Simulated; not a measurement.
# NbRh: density of states by element and shell

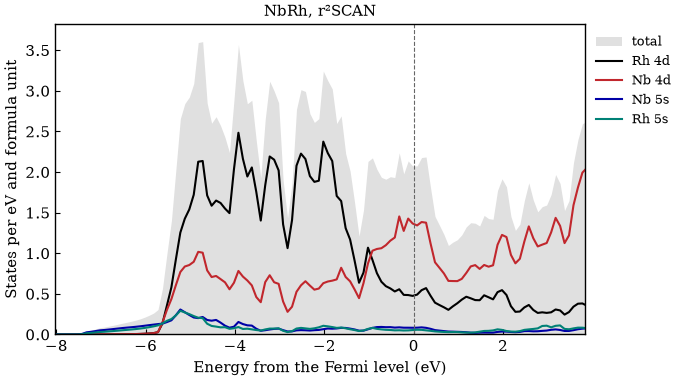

NbRh (space group Pmma, No. 51); a = 4.510 Å, b = 2.813 Å and c = 4.808 Å. Computed with r²SCAN (a plane-wave cutoff of 500 eV and 8 × 12 × 8 k-points); the density of states was taken on 10 × 16 × 10 k-points. Zero is the Fermi level.

At the Fermi level the density of states is 2.0 states per eV and formula unit, mostly Nb 4d (65 %) with Rh 4d (24 %). In the bands from −7.4 to 0 eV the Rh 4d states hold 8.2 electrons per atom, on average at −3.1 eV. The tallest filled peak in the plot stands near −4.7 eV and is a mix of Rh 4d (58 %) and Nb 4d (28 %).

Cost of the run (SCF, states at listed k-points, bands and DOS, r2SCAN, NbRh, 4 atoms, k-mesh 8×12×8, cutoff 500 eV, dense mesh 10×16×10): 13 s of wall time on 4 threads of Intel Xeon 6975P-C (Granite Rapids), shared host.
